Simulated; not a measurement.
## Geometry relaxation, with input and output: GaN (part 1 of 2)

GaN (F-43m, 2 atoms in the cell), computed with DFT, PBE, plane waves, PAW, no spin polarisation.

The structure derives from a Materials Project entry. Some settings of this run were made unusual or wrong on purpose. Figures and captions count atoms from 1; the log counts them from 0 in places.

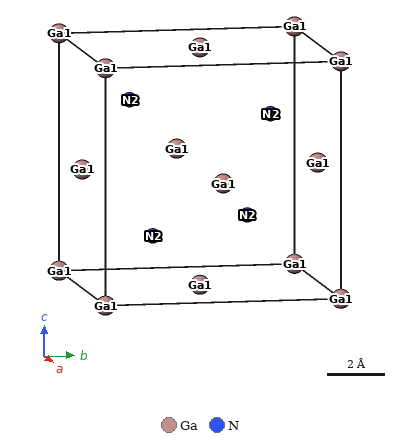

Figure 1. The structure as given in the input (ball-and-stick view of the cell 4 times as large as that of the calculation, set on its symmetry axes, seen slightly off an axis; atoms are numbered from 1 in the order of the input).

### The input
```yaml
crystal:
  lattice:
    - [0.0, 4.25849892, 4.25849892]
    - [4.25849892, 0.0, 4.25849892]
    - [4.25849892, 4.25849892, 0.0]
  atoms:
    - { symbol: Ga, position: [0.0, 0.0, 0.0] }
    - { symbol: "N", position: [0.25, 0.25, 0.25] }
basis:
  ecutwfc: 420
kpoints:
  mp_grid: { grid: [10, 10, 10] }
hamiltonian:
  xc: pbe
scf:
  occupations: { method: gaussian, width: 0.02 }
  max_iter: 80
output:
  forces: true
  eigenvalues: true
  stress: true
relax:
  adjacent_minimum: "off"
  f_tol: 0.005
  max_steps: 80
  cell: { stress_tol: 0.05 }
```

Run as:
```bash
dft run input.yaml --threads 4 --pin off --max-ram 8192MiB --backend cpu --events-out ev --progress --plain --runs-dir out
```

### Log
```
The last accepted step is kept in [file] (removed where the run ends without a failure and the disk answers)
Engine: dft, x86_64-unknown-linux-gnu
Pseudopotentials: kind: paw
Pseudopotential: Ga, paw, valence charge 13, recommended cutoff 420 eV (normal), Ga.paw
Pseudopotential: N, paw, valence charge 5, recommended cutoff 420 eV (normal), N.paw
Functional definition: PBE
  parameter kappa = 0.804
  parameter beta = 0.06672455060314922
  exchange = pbe_x(kappa = kappa, mu = beta*pi^2/3)
  correlation = pbe_c(beta = beta)
Crystal: 2 atoms, lattice volume = 154.454 Å³
Basis set: ecut = 420 eV, 2975 PW (Γ), exchange–correlation on 90×90×90 points (8 copies of the dense FFT grid, shifted against one another)
Bands: 13, of which v1, the nominal top of the filled ones, is band 9 counted from 1 (8 counted from 0)
Symmetry: 24 space group operations
Space group: F-43m (ITA 216), of the structure as read, at distance tolerance 5.4e-5 Å
k-points: 47 of 1000 (time reversal used)
Non-local potential: Ga, projectors of the file, l = 0: 2, l = 1: 2, l = 2: 3, l = 3: 1
Non-local potential: N, projectors of the file, l = 0: 2, l = 1: 2, l = 2: 1
PAW form: soft (Blöchl's): semilocal exchange-correlation on the pseudo side does not see the compensation charge
PAW one-centre angular grid: Ga, 590 points (default); XC on 64 Gauss nodes
PAW one-centre angular grid: N, 110 points (default); XC on 64 Gauss nodes
Initial density: superposition of atomic densities (neutral atoms: chi_scale 0, normalization atom), corrected by the library's trained network
Initial wavefunctions: pseudopotential atomic-orbital guess
Functional: x = pbe(κ = 0.804, μ = 0.2195149727645171), c = pbe(β = 0.06672455060314922)
SCF iter   1: F=—  HF=-4159.246682 eV  |F-HF|=—  |Δ(HF+E_count)|=         —  Δρ=4.97e-3  dr2=7.74e-2  ethr=1.77e-3  ⟨swp⟩=6.7  Hψ=3481  notcnv=0
preconditioner: auto → LDOS  [metal: Δε(μ)=0.005 eV  Ē_g=12.045 eV  σ=0.020 eV  W_gap=0.15  n_scr=14 (ndim 8)  ℏωp=12.7 eV  f_vac=0.466  D(μ)=7.91/eV (n_scr^D=64)  β→1.0]
SCF iter   2: F=—  HF=-4159.237896 eV  |F-HF|=—  |Δ(HF+E_count)|=   8.79e-3  Δρ=1.61e-3  dr2=2.99e-3  ethr=4.30e-4  ⟨swp⟩=4.0  Hψ=1652  notcnv=0
SCF iter   3: F=—  HF=-4159.241291 eV  |F-HF|=—  |Δ(HF+E_count)|=   3.39e-3  Δρ=1.69e-3  dr2=3.86e-3  ethr=1.66e-5  ⟨swp⟩=3.0  Hψ=1322  notcnv=0
SCF iter   4: F=—  HF=-4159.238794 eV  |F-HF|=—  |Δ(HF+E_count)|=   2.50e-3  Δρ=3.52e-4  dr2=3.50e-4  ethr=1.66e-5  ⟨swp⟩=2.6  Hψ=1254  notcnv=0
SCF iter   5: F=—  HF=-4159.238849 eV  |F-HF|=—  |Δ(HF+E_count)|=   5.48e-5  Δρ=8.00e-5  dr2=2.14e-5  ethr=1.94e-6  ⟨swp⟩=3.0  Hψ=1072  notcnv=0
SCF iter   6: F=—  HF=-4159.238866 eV  |F-HF|=—  |Δ(HF+E_count)|=   1.70e-5  Δρ=1.51e-5  dr2=6.12e-7  ethr=1.19e-7  ⟨swp⟩=2.0  Hψ=711  notcnv=0
SCF iter   7: F=-4159.238866 eV  HF=-4159.238866 eV  |F-HF|=1.19e-8  |Δ(HF+E_count)|=   1.96e-7  Δρ=1.95e-6  dr2=8.18e-9  ethr=5.56e-10  ⟨swp⟩=5.0  Hψ=2576  notcnv=0
SCF 1 converged in 7 iterations: F = -4159.238866 eV  dr2 = 8.18e-9
  greatest PAW one-centre occupation: 0.996 electrons in one spin orbital (limit 2), on the Ga atom at site 0 (counted from 0), in its partial waves of l = 2
relax step   1: F+E_penalty+E_count = -4159.23886640 eV  Δ(F+E_penalty+E_count) = +0.000e0 eV  max|allowed force component| = 4.915e-17 eV/Å  Δτ_max = 0.0000 Å  P = -2.658 GPa  Ω = 154.454 Å³  (7 SCF iters, dr2 threshold 1.00e-7 eV, accepted)
Crystal: 2 atoms, lattice volume = 132.949 Å³
Basis set: ecut = 420 eV, 2637 PW (Γ), exchange–correlation on 90×90×90 points (8 copies of the dense FFT grid, shifted against one another)
Initial density: handed on by an earlier stage of this run
Initial wavefunctions: those handed on with the density
iter 1 solved again at ethr=2.76e-4 eV; its pass at ethr=3.10e-3 eV (dr2=4.96e-2 eV) is discarded
SCF iter   1: F=—  HF=-4159.658788 eV  |F-HF|=—  |Δ(HF+E_count)|=         —  Δρ=4.67e-3  dr2=4.97e-2  ethr=2.76e-4  ⟨swp⟩=1.0  Hψ=4304  notcnv=0
preconditioner: auto → LDOS  [metal: Δε(μ)=0.010 eV  Ē_g=12.384 eV  σ=0.020 eV  W_gap=0.27  n_scr=14 (ndim 8)  ℏωp=13.7 eV  f_vac=0.409  D(μ)=4.53/eV (n_scr^D=26)  β→1.0]
SCF iter   2: F=—  HF=-4159.651525 eV  |F-HF|=—  |Δ(HF+E_count)|=   7.26e-3  Δρ=1.30e-3  dr2=1.89e-3  ethr=2.76e-4  ⟨swp⟩=3.5  Hψ=1192  notcnv=0
SCF iter   3: F=—  HF=-4159.652887 eV  |F-HF|=—  |Δ(HF+E_count)|=   1.36e-3  Δρ=1.22e-3  dr2=1.72e-3  ethr=1.05e-5  ⟨swp⟩=2.9  Hψ=1639  notcnv=0
SCF iter   4: F=—  HF=-4159.651842 eV  |F-HF|=—  |Δ(HF+E_count)|=   1.05e-3  Δρ=3.05e-4  dr2=1.72e-4  ethr=9.57e-6  ⟨swp⟩=2.0  Hψ=1222  notcnv=0
SCF iter   5: F=—  HF=-4159.651848 eV  |F-HF|=—  |Δ(HF+E_count)|=   6.35e-6  Δρ=2.37e-5  dr2=1.63e-6  ethr=9.57e-7  ⟨swp⟩=2.0  Hψ=1040  notcnv=0
SCF iter   6: F=-4159.651849 eV  HF=-4159.651849 eV  |F-HF|=1.53e-8  |Δ(HF+E_count)|=   4.17e-7  Δρ=3.54e-6  dr2=1.37e-8  ethr=1.11e-9  ⟨swp⟩=5.5  Hψ=2755  notcnv=0
SCF 2 converged in 6 iterations: F = -4159.651849 eV  dr2 = 1.37e-8
[... from here on the iterations of each SCF are left out, up to the last one ...]
relax step   2: F+E_penalty+E_count = -4159.65184853 eV  Δ(F+E_penalty+E_count) = -4.130e-1 eV  max|allowed force component| = 8.038e-17 eV/Å  Δτ_max = 0.0000 Å  P = -3.430 GPa  Ω = 132.949 Å³  energy of the carried Pulay correction = +9.023e-3 eV  (6 SCF iters, dr2 threshold 2.00e-7 eV, accepted)
Crystal: 2 atoms, lattice volume = 113.538 Å³
Basis set: ecut = 420 eV, 2229 PW (Γ), exchange–correlation on 90×90×90 points (8 copies of the dense FFT grid, shifted against one another)
preconditioner: auto → LDOS  [metal: Δε(μ)=0.014 eV  Ē_g=12.535 eV  σ=0.020 eV  W_gap=0.35  n_scr=14 (ndim 8)  ℏωp=14.8 eV  f_vac=0.368  D(μ)=3.26/eV (n_scr^D=14)  β→1.0]
SCF 3 converged in 7 iterations: F = -4160.142060 eV  dr2 = 2.75e-9
relax step   3: F+E_penalty+E_count = -4160.14205966 eV  Δ(F+E_penalty+E_count) = -4.902e-1 eV  max|allowed force component| = 3.354e-17 eV/Å  Δτ_max = 0.0000 Å  P = -4.612 GPa  Ω = 113.538 Å³  energy of the carried Pulay correction = +1.842e-2 eV  (7 SCF iters, dr2 threshold 2.00e-7 eV, accepted)
Crystal: 2 atoms, lattice volume = 96.115 Å³
Basis set: ecut = 420 eV, 1893 PW (Γ), exchange–correlation on 90×90×90 points (8 copies of the dense FFT grid, shifted against one another)
preconditioner: auto → LDOS  [metal: Δε(μ)=0.005 eV  Ē_g=12.741 eV  σ=0.020 eV  W_gap=0.14  n_scr=14 (ndim 8)  ℏωp=16.1 eV  f_vac=0.323  D(μ)=2.57/eV (n_scr^D=14)  β→1.0]
SCF 4 converged in 7 iterations: F = -4160.742661 eV  dr2 = 3.65e-9
relax step   4: F+E_penalty+E_count = -4160.74266136 eV  Δ(F+E_penalty+E_count) = -6.006e-1 eV  max|allowed force component| = 3.065e-17 eV/Å  Δτ_max = 0.0000 Å  P = -6.416 GPa  Ω = 96.115 Å³  energy of the carried Pulay correction = +2.809e-2 eV  (7 SCF iters, dr2 threshold 2.00e-7 eV, accepted)
Crystal: 2 atoms, lattice volume = 80.573 Å³
Basis set: ecut = 420 eV, 1591 PW (Γ), exchange–correlation on 90×90×90 points (8 copies of the dense FFT grid, shifted against one another)
preconditioner: auto → none  [metal: Δε(μ)=0.012 eV  Ē_g=13.044 eV  σ=0.020 eV  W_gap=0.32  n_scr=14 (ndim 8)  ℏωp=17.6 eV  f_vac=0.272  D(μ)=0.97/eV (n_scr^D=0)]
SCF 5 converged in 7 iterations: F = -4161.495871 eV  dr2 = 1.60e-9
relax step   5: F+E_penalty+E_count = -4161.49587119 eV  Δ(F+E_penalty+E_count) = -7.532e-1 eV  max|allowed force component| = 1.966e-17 eV/Å  Δτ_max = 0.0000 Å  P = -9.141 GPa  Ω = 80.573 Å³  energy of the carried Pulay correction = +3.789e-2 eV  (7 SCF iters, dr2 threshold 2.00e-7 eV, accepted)
Crystal: 2 atoms, lattice volume = 66.803 Å³
Basis set: ecut = 420 eV, 1291 PW (Γ), exchange–correlation on 90×90×90 points (8 copies of the dense FFT grid, shifted against one another)
preconditioner: auto → none  [insulator: Δε(μ)=0.056 eV  Ē_g=13.490 eV  σ=0.020 eV  W_gap=0.73  n_scr=14 (ndim 8)  ℏωp=19.3 eV  f_vac=0.212  D(μ)=0.22/eV (n_scr^D=0)  ε∞_Penn≈3.0]
SCF 6 converged in 6 iterations: F = -4162.445792 eV  dr2 = 1.24e-7
relax step   6: F+E_penalty+E_count = -4162.44579204 eV  Δ(F+E_penalty+E_count) = -9.499e-1 eV  max|allowed force component| = 5.320e-17 eV/Å  Δτ_max = 0.0000 Å  P = -13.032 GPa  Ω = 66.803 Å³  energy of the carried Pulay correction = +4.764e-2 eV  (6 SCF iters, dr2 threshold 2.00e-7 eV, accepted)
Crystal: 2 atoms, lattice volume = 54.544 Å³
Basis set: ecut = 420 eV, 1067 PW (Γ), exchange–correlation on 90×90×90 points (8 copies of the dense FFT grid, shifted against one another)
preconditioner: auto → none  [insulator: Δε(μ)=0.130 eV  Ē_g=14.128 eV  σ=0.020 eV  W_gap=0.69  n_scr=14 (ndim 8)  ℏωp=21.3 eV  f_vac=0.146  D(μ)=0.18/eV (n_scr^D=0)  ε∞_Penn≈3.3]
SCF 7 converged in 7 iterations: F = -4163.640089 eV  dr2 = 1.67e-7
relax step   7: F+E_penalty+E_count = -4163.64008898 eV  Δ(F+E_penalty+E_count) = -1.194e0 eV  max|allowed force component| = 2.082e-17 eV/Å  Δτ_max = 0.0000 Å  P = -18.242 GPa  Ω = 54.544 Å³  energy of the carried Pulay correction = +5.721e-2 eV  (7 SCF iters, dr2 threshold 2.00e-7 eV, accepted)
Crystal: 2 atoms, lattice volume = 44.019 Å³
Basis set: ecut = 420 eV, 869 PW (Γ), exchange–correlation on 90×90×90 points (8 copies of the dense FFT grid, shifted against one another)
preconditioner: auto → none  [insulator: Δε(μ)=0.311 eV  Ē_g=14.992 eV  σ=0.020 eV  W_gap=0.67  n_scr=14 (ndim 8)  ℏωp=23.7 eV  f_vac=0.068  D(μ)=0.16/eV (n_scr^D=0)  ε∞_Penn≈3.5]
SCF 8 converged in 7 iterations: F = -4165.030353 eV  dr2 = 1.33e-7
relax step   8: F+E_penalty+E_count = -4165.03035340 eV  Δ(F+E_penalty+E_count) = -1.390e0 eV  max|allowed force component| = 4.626e-17 eV/Å  Δτ_max = 0.0000 Å  P = -23.886 GPa  Ω = 44.019 Å³  energy of the carried Pulay correction = +6.600e-2 eV  (7 SCF iters, dr2 threshold 2.00e-7 eV, accepted)
Crystal: 2 atoms, lattice volume = 34.943 Å³
Basis set: ecut = 420 eV, 701 PW (Γ), exchange–correlation on 90×90×90 points (8 copies of the dense FFT grid, shifted against one another)
preconditioner: auto → none  [insulator: Δε(μ)=0.789 eV  Ē_g=16.147 eV  σ=0.020 eV  W_gap=0.67  n_scr=14 (ndim 8)  ℏωp=26.7 eV  f_vac=0.012  D(μ)=0.15/eV (n_scr^D=0)  ε∞_Penn≈3.7]
SCF 9 converged in 7 iterations: F = -4166.501405 eV  dr2 = 2.75e-8
relax step   9: F+E_penalty+E_count = -4166.50140472 eV  Δ(F+E_penalty+E_count) = -1.471e0 eV  max|allowed force component| = 7.864e-17 eV/Å  Δτ_max = 0.0000 Å  P = -26.924 GPa  Ω = 34.943 Å³  energy of the carried Pulay correction = +7.379e-2 eV  (7 SCF iters, dr2 threshold 2.00e-7 eV, accepted)
Crystal: 2 atoms, lattice volume = 27.209 Å³
Basis set: ecut = 420 eV, 531 PW (Γ), exchange–correlation on 90×90×90 points (8 copies of the dense FFT grid, shifted against one another)
preconditioner: auto → none  [insulator: Δε(μ)=0.905 eV  Ē_g=17.661 eV  σ=0.020 eV  W_gap=1.00  n_scr=8 (ndim 8)  ℏωp=30.2 eV  f_vac=0.000  D(μ)=0.00/eV (n_scr^D=0)  ε∞_Penn≈3.9]
SCF 10 converged in 6 iterations: F = -4167.678300 eV  dr2 = 2.84e-8
relax step  10: F+E_penalty+E_count = -4167.67830022 eV  Δ(F+E_penalty+E_count) = -1.177e0 eV  max|allowed force component| = 4.973e-17 eV/Å  Δτ_max = 0.0000 Å  P = -17.919 GPa  Ω = 27.209 Å³  energy of the carried Pulay correction = +8.022e-2 eV  (6 SCF iters, dr2 threshold 2.00e-7 eV, accepted)
Crystal: 2 atoms, lattice volume = 20.710 Å³
Basis set: ecut = 420 eV, 411 PW (Γ), exchange–correlation on 90×90×90 points (8 copies of the dense FFT grid, shifted against one another)
preconditioner: auto → none  [insulator: Δε(μ)=2.714 eV  Ē_g=19.676 eV  σ=0.020 eV  W_gap=1.00  n_scr=8 (ndim 8)  ℏωp=34.6 eV  f_vac=0.000  D(μ)=0.00/eV (n_scr^D=0)  ε∞_Penn≈4.1]
SCF 11 converged in 7 iterations: F = -4167.689137 eV  dr2 = 1.61e-10
relax step  11: F+E_penalty+E_count = -4167.68913675 eV  Δ(F+E_penalty+E_count) = -1.084e-2 eV  max|allowed force component| = 3.701e-17 eV/Å  Δτ_max = 0.0000 Å  P = +29.086 GPa  Ω = 20.710 Å³  energy of the carried Pulay correction = +8.501e-2 eV  (7 SCF iters, dr2 threshold 2.00e-7 eV, accepted)
Crystal: 2 atoms, lattice volume = 23.630 Å³
Basis set: ecut = 420 eV, 459 PW (Γ), exchange–correlation on 90×90×90 points (8 copies of the dense FFT grid, shifted against one another)
preconditioner: auto → none  [insulator: Δε(μ)=1.328 eV  Ē_g=18.500 eV  σ=0.020 eV  W_gap=1.00  n_scr=8 (ndim 8)  ℏωp=32.4 eV  f_vac=0.018  D(μ)=0.00/eV (n_scr^D=0)  ε∞_Penn≈4.1]
SCF 12 converged in 6 iterations: F = -4167.915740 eV  dr2 = 4.18e-8
relax step  12: F+E_penalty+E_count = -4167.91573955 eV  Δ(F+E_penalty+E_count) = -2.266e-1 eV  max|allowed force component| = 5.089e-17 eV/Å  Δτ_max = 0.0000 Å  P = -0.666 GPa  Ω = 23.630 Å³  energy of the carried Pulay correction = +8.297e-2 eV  (6 SCF iters, dr2 threshold 2.00e-7 eV, accepted)
Crystal: 2 atoms, lattice volume = 23.538 Å³
preconditioner: auto → none  [insulator: Δε(μ)=1.545 eV  Ē_g=18.547 eV  σ=0.020 eV  W_gap=1.00  n_scr=8 (ndim 8)  ℏωp=32.5 eV  f_vac=0.002  D(μ)=0.00/eV (n_scr^D=0)  ε∞_Penn≈4.1]
SCF 13 converged in 6 iterations: F = -4167.915999 eV  dr2 = 1.21e-11
relax step  13: F+E_penalty+E_count = -4167.91599891 eV  Δ(F+E_penalty+E_count) = -2.594e-4 eV  max|allowed force component| = 6.014e-17 eV/Å  Δτ_max = 0.0000 Å  P = -0.006 GPa  Ω = 23.538 Å³  energy of the carried Pulay correction = +8.303e-2 eV  (6 SCF iters, dr2 threshold 2.00e-7 eV, accepted)
Basis set: ecut = 420 eV, 459 PW (Γ), exchange–correlation on 48×48×48 points (8 copies of the dense FFT grid, shifted against one another)
Initial wavefunctions: pseudopotential atomic-orbital guess (no wavefunctions were taken with the density)
preconditioner: auto → none  [insulator: Δε(μ)=1.538 eV  Ē_g=18.546 eV  σ=0.020 eV  W_gap=1.00  n_scr=8 (ndim 8)  ℏωp=32.5 eV  f_vac=0.002  D(μ)=0.00/eV (n_scr^D=0)  ε∞_Penn≈4.1]
SCF 14 converged in 6 iterations: F = -4167.907951 eV  dr2 = 1.40e-12
relax step  14: F+E_penalty+E_count = -4167.90795060 eV  Δ(F+E_penalty+E_count) = +8.048e-3 eV  max|allowed force component| = 5.551e-17 eV/Å  Δτ_max = 0.0000 Å  P = -0.090 GPa  Ω = 23.538 Å³  stress off target by 9.02e-2 GPa  SCF on the basis re-selected at this cell (its energy is not comparable with the rows above)  (6 SCF iters)
basis re-selected at this cell: Δ(F+E_penalty+E_count) = +8.048e-3 eV, ΔP = -0.084 GPa vs the last step (what re-selecting the basis moved, of the pressure what is left beyond the Pulay correction that the steps carried, after the strain that the cell walked since its last selection, with what the two solves' SCF thresholds leave and, on support functions, any second-order correction that the steps lacked; it is no measure of the basis error at this ecutwfc). The dense FFT grid was sized anew with the basis: this SCF ran on 24×24×24 points, the steps before it on 45×45×45, so part of this shift can come from that change (see relax.cell in the input reference). This SCF's stress stands 9.02e-2 GPa from its target on what of the cell is left free (relax.cell.stress_tol is 5.00e-2 GPa) and its largest allowed force component is 5.55e-17 eV/Å (relax.f_tol is 5.00e-3 eV/Å): not within both, so this SCF does not close the relaxation
Crystal: 2 atoms, lattice volume = 23.526 Å³
preconditioner: auto → none  [insulator: Δε(μ)=1.541 eV  Ē_g=18.547 eV  σ=0.020 eV  W_gap=1.00  n_scr=8 (ndim 8)  ℏωp=32.5 eV  f_vac=0.002  D(μ)=0.00/eV (n_scr^D=0)  ε∞_Penn≈4.1]
SCF 15 converged in 6 iterations: F = -4167.907992 eV  dr2 = 1.25e-13
```

Timing: the run behind this (2 atoms in its input) took 41 s on 4 threads of Intel Xeon 6975P-C (Granite Rapids), with a peak memory of 0.59 GiB. The host was shared, and the program was a development build.
